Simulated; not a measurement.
# Electron bands of Cu₂O

Cuprite (Cu₂O) in the cubic space group Pn3̄m, with a = 4.260 Å. These bands were calculated with the r²SCAN functional (a plane-wave cutoff of 500 eV and 8 × 8 × 8 k-points). Dots are the computed points. Zero is the top of the valence band.

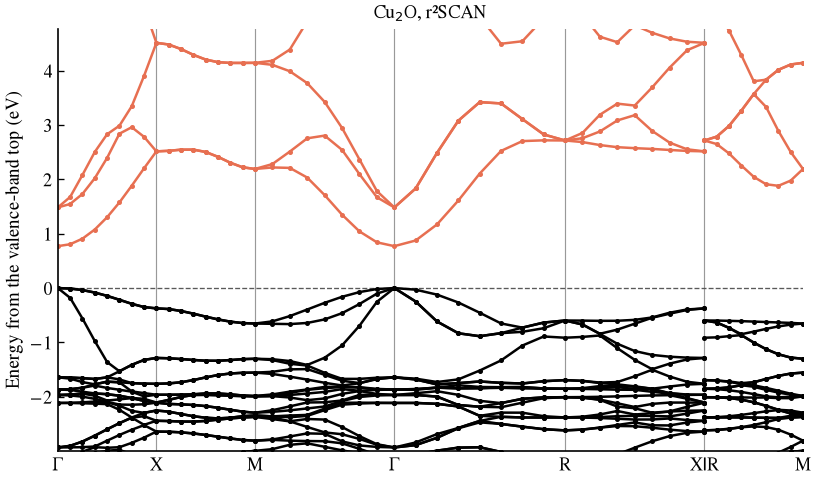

Both band edges lie at Γ on this path. The gap is 0.77 eV and direct on this path, to within 0.01 eV.

| point | highest filled (eV) | lowest empty (eV) | difference (eV) |
| --- | --- | --- | --- |
| Γ | 0.00 | 0.77 | 0.77 |
| X | −0.37 | 2.52 | 2.89 |
| M | −0.65 | 2.19 | 2.84 |
| R | −0.60 | 2.72 | 3.31 |

Measured cost of the runs behind these results (r2SCAN, Cu2O, 6 atoms, k-mesh 8×8×8, cutoff 500 eV), all on 4 threads of Arm Neoverse V2, shared host:

| run | dense mesh | wall time |
| --- | --- | --- |
| SCF | – | 5.2 s |
| SCF, dense-mesh levels and bands, from a saved state | 8×8×8 | 7.1 s |
